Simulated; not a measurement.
C2H9GaN2: single-point calculation

System: C2H9GaN2.
Method: RKS PBE0-D4/def2-TZVPP.

The geometry comes from this level: PBE0-D4/def2-TZVP.

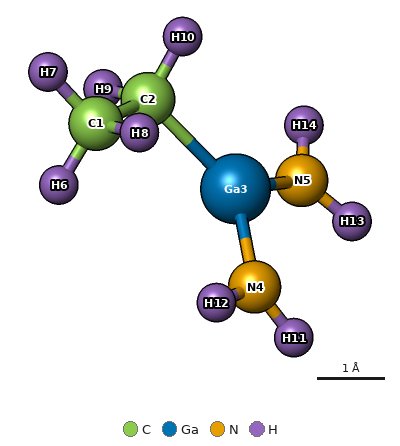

*The structure as given in the input (ball-and-stick view, seen at a tilt; atoms are numbered from 1 in the order of the input). Sticks mark near contacts.*

Bond lengths as drawn: C–C 1.53 Å, C–Ga 1.97 Å, C–H 1.09 Å, Ga–N 1.82 Å and H–N 1.00 to 1.01 Å.

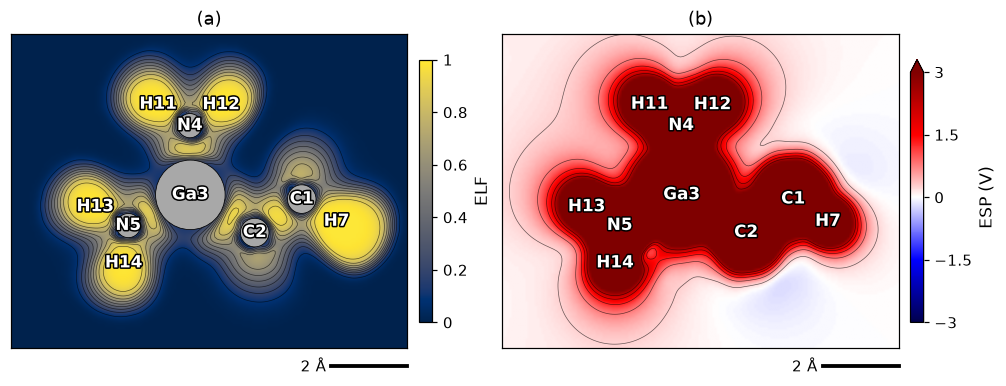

*(a) electron localisation function; (b) electrostatic potential on the plane of atoms N4, Ga3 and N5. Grey discs, where drawn, cover atomic cores.*

The section cuts through C, Ga, N and H sites. C–C (1.53 Å): the ELF peaks at about 0.95 between the atoms, which marks a covalent bond. Ga–N (1.82 Å): the ELF peaks at about 0.85 in the valence shell of N, 0.6 Å from its nucleus, and is about 0.35 at the midpoint. C–Ga (1.97 Å): the ELF peaks at about 0.90 in the valence shell of C, 0.7 Å from its nucleus, and is about 0.60 at the midpoint. N–H (1.00 Å): the ELF climbs to about 1 towards the hydrogen, as it does in any bond to H (a covalent bond by its length). The potential has no marked negative region in this plane.

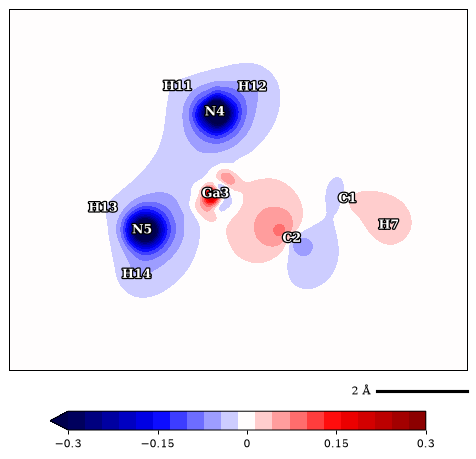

*One frontier orbital on the plane of atoms C2, C1 and H7 (values in Å⁻³ᐟ²; the overall sign is arbitrary).*

The HOMO, at −6.56 eV.

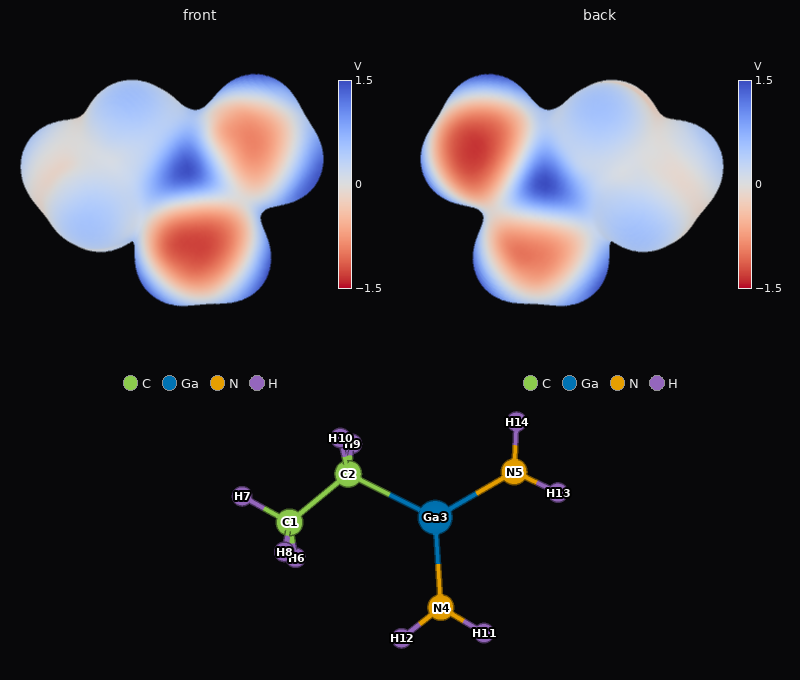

*The electrostatic potential painted on the density surface at 0.002 e/bohr³, seen face on and from behind; the colour scale runs from red (negative) to blue (positive). The bare structure is drawn below in the same view.*

A positive charge is drawn to the negative regions and a negative charge to the positive ones.

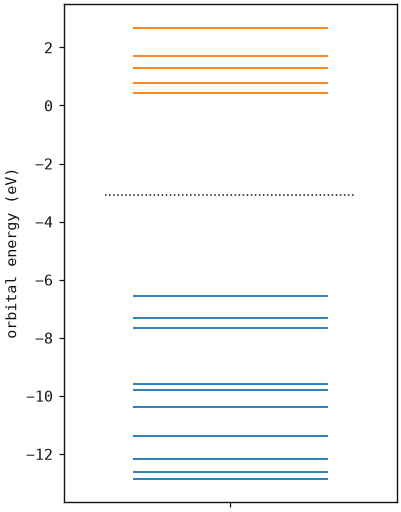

*Orbital energies near the frontier; the dotted line parts filled from empty levels, and levels within 0.02 eV of each other stand side by side.*

Highest filled −6.56 eV, lowest empty 0.43 eV, 6.99 eV apart.

These pictures come from the run below.

## Input file
```yaml
crystal:
  periodic: [false, false, false]
  atoms:
    - {symbol: C, position_ang: [-1.292116, 1.465998, 0.738207]}
    - {symbol: C, position_ang: [0.154045, 1.237680, 0.310438]}
    - {symbol: Ga, position_ang: [0.530754, -0.592467, -0.303065]}
    - {symbol: N, position_ang: [-0.757293, -1.881962, -0.238586]}
    - {symbol: N, position_ang: [2.145663, -1.109468, -0.973832]}
    - {symbol: H, position_ang: [-1.990198, 1.278146, -0.082160]}
    - {symbol: H, position_ang: [-1.460111, 2.493248, 1.076023]}
    - {symbol: H, position_ang: [-1.578456, 0.804823, 1.560616]}
    - {symbol: H, position_ang: [0.429755, 1.926211, -0.494832]}
    - {symbol: H, position_ang: [0.837228, 1.463500, 1.135765]}
    - {symbol: H, position_ang: [-0.654197, -2.805262, -0.622455]}
    - {symbol: H, position_ang: [-1.715045, -1.684476, -0.006832]}
    - {symbol: H, position_ang: [2.384039, -2.065164, -1.176055]}
    - {symbol: H, position_ang: [2.965932, -0.530797, -0.923251]}
basis:
  gaussian: {orbitals: def2-TZVPP}
hamiltonian: {xc: pbe0, dispersion: d4}
output: {orbitals: {seedname: orbitals}}
```

Launched with:
```bash
dft run in.yaml --threads 4 --pin off --events-out ev --progress --plain --max-ram 10444MiB
```

## Output
```
Functional definition: PBE0
  name "PBE0"
  cite "Adamo & Barone, J. Chem. Phys. 110, 6158 (1999) doi:10.1063/1.478522"
  cite "Perdew, Burke & Ernzerhof, Phys. Rev. Lett. 77, 3865 (1996) doi:10.1103/PhysRevLett.77.3865"
  parent pbe
  parameter a = 0.25
  parameter kappa = 0.804
  parameter beta = 0.06672455060314922
  exchange = (1 - a)*pbe_x(kappa = kappa, mu = beta*pi^2/3) + a*exact_x
  correlation = pbe_c(beta = beta)
1614 factors; their error is unknown
mean field evaluation 1: about -57548.9663 eV, gradient 1.0e2 eV
mean field evaluation 2: about -57527.5239 eV, gradient 1.4e2 eV
mean field evaluation 4: about -57568.9965 eV, gradient 8.2e0 eV
mean field evaluation 8: about -57569.3214 eV, gradient 4.8e-1 eV
mean field evaluation 16: about -57569.3217 eV, gradient 1.9e-5 eV
mean field -57569.32173596 eV, -2115.6335519088 hartree, gradient 1.9e-5 eV, S^2 0.000000; 0 other end points of the search recorded, 0 dependent functions left out
reference -57569.32177103 eV, -2115.6335531975 hartree; 33, 33 occupied and 265, 265 virtual orbitals, 1614 factors
Total energy: -57569.55712862 eV, -2115.6422024294 hartree
```

## Key numbers

| quantity | value |
| --- | --- |
| outcome | converged |
| total energy | −57569.5571 eV |
| mean-field energy | −57569.3218 eV |
| dispersion energy | −0.2354 eV |
| SCF solution under orbital rotations | stable |
| HOMO | −6.56 eV |
| LUMO | 0.43 eV |
| hardware | 4 threads of Arm Neoverse V2, 108 GiB of memory available, shared host |
| wall time | 4.6 s (CPU time 17 s) |
| peak memory | 0.91 GiB |
